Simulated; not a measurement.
# Band structure of BaTiO₃

BaTiO₃, cubic, space group Pm3̄m (No. 221); a = 4.006 Å. The bands below were computed with PBEsol (a plane-wave cutoff of 420 eV and 6 × 6 × 6 k-points). Dots are the computed points. Zero is the top of the valence band.

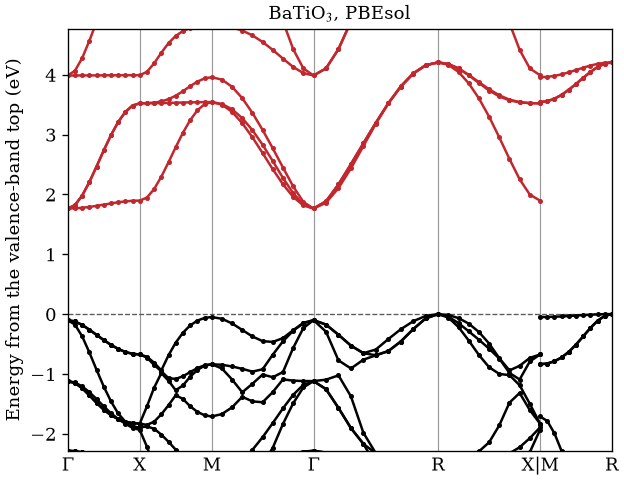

Along this path the valence-band top lies at R and the conduction-band bottom at Γ. That makes an indirect gap of 1.76 eV. Vertical transitions start at 1.87 eV, at Γ. Gaps from PBEsol tend to fall short of measured ones, often by a third or more. Spin–orbit coupling isn't included.

```
point  highest filled (eV)  lowest empty (eV)  difference (eV)
    Γ                −0.10               1.76             1.87
    X                −0.68               1.90             2.57
    M                −0.05               3.54             3.59
    R                 0.00               4.21             4.21
```

Measured cost: 11 s on 4 threads of Intel Xeon Platinum 8488C (Sapphire Rapids), shared host (SCF, optical response and bands, PBEsol, BaTiO3, 5 atoms, k-mesh 6×6×6, cutoff 420 eV, dense mesh 8×8×8).
